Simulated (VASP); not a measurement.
# DyN: energy above the fitted minimum against volume, fitted and tested on a withheld row

System: DyN, 2 Dy and 2 N in the cell, space group I4/mmm. From the study “A VASP study of DyN (PBEsol + U): structure first, properties next”.

Method: Birch-Murnaghan fit, PBEsol, DFT+U (Dy f 7 eV); plane waves and PAW (VASP 6.6.1). Each value belongs to the state of the run that gave it; which state is the ground state of this level was not settled, though the lowest energy at equal settings points to it. Spin-orbit coupling is left out, and with elements this heavy it would split and shift bands near the Fermi level. Only a few collinear orders were tried, on the cell as listed. No search among competing phases was made, and a listed structure need not be the one stable at ambient conditions. All values are for a static lattice at zero temperature.

Computed values, one withheld:

| volume (Å³/atom) | energy above the fitted minimum (eV/atom) |
| --- | --- |
| 13.478 | ? |
| 13.765 | 0.01370 |
| 14.052 | 0.00347 |
| 14.338 | -0.00001 |
| 14.625 | 0.00260 |
| 14.912 | 0.01065 |
| 15.199 | 0.02358 |

Q: What energy above the fitted minimum should the row at volume = 13.478 Å³/atom hold? Fit a suitable law to the other rows.

**Law.** Energy against volume follows the Birch–Murnaghan form, which is a polynomial in the Eulerian strain: third order, a cubic in t = (V/14.338)^(−2/3) − 1. In symbols, E = c0 + c1 t + c2 t² + c3 t³, with energy above the fitted minimum in eV/atom.

**Fit.** Least squares on 6 rows gives c0 = 9.8243e-7, c1 = 0.0248895, c2 = 17.0228 and c3 = 3.99191.

| volume (Å³/atom) | t | computed | fit | computed − fit |
| --- | --- | --- | --- | --- |
| 13.765 | 0.027562 | 0.01370 | 0.013703 | -0.000003 |
| 14.052 | 0.013523 | 0.00347 | 0.003460 | 0.000010 |
| 14.338 | 0 | -0.00001 | 0.000001 | -0.000011 |
| 14.625 | -0.013126 | 0.00260 | 0.002598 | 0.000002 |
| 14.912 | -0.025829 | 0.01065 | 0.010646 | 0.000004 |
| 15.199 | -0.038131 | 0.02358 | 0.023582 | -0.000002 |

The slope vanishes at t = -7.31e-4, so the minimum lies at V = 14.338 × (1 + t)^(−3/2) = 14.35 Å³/atom. There B = V d²E/dV² = (4/9)(1 + t)² (d²E/dt²) / V = 169 GPa.

**Prediction.** At volume = 13.478 Å³/atom, t = 0.042098, so the law predicts 0.031516 eV/atom. The computed value is 0.03130 eV/atom, 0.000216 below the prediction. The row lies beyond the fitted rows, so this is an extrapolation. The miss is 34 times the rms residual of the fit, 0.000006.

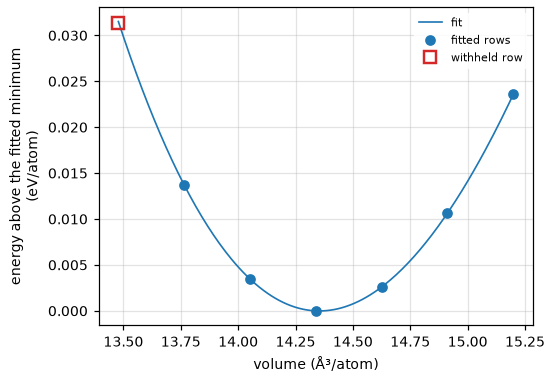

The rows, the fitted law and the withheld row.

Wall times in the study that this comes from, which may hold more runs than are used here (VASP, PBEsol+U, spin-polarised, DyN, cutoff 520 eV), all on 4 MPI ranks of Intel Xeon 6975P-C (Granite Rapids), shared host:

| run | atoms | k-mesh | runs | wall time |
| --- | --- | --- | --- | --- |
| SCF | 2 | 8×8×8 | 1 | 27 s |
| SCF | 4 | 8×8×8 | 10 | 5.1 to 13 min each |
| cell relaxation | 4 | 8×8×8 | 2 | 16 to 35 min each |
| SCF and bands | 4 | 8×8×8 | 1 | 9.2 min |
| SCF and DOS | 4 | 12×12×12 | 1 | 19 min |

[Hosts, paths, dates, database ids (printed as entryN), source tags and the programs' standing remarks are cut or masked in the printed files.]

[A measured line is paired with the nearest computed mode of its activity, which favours agreement.]

[In band tables of VASP the shares of atoms and orbitals are scaled to a sum of 1 inside the atoms' spheres.]
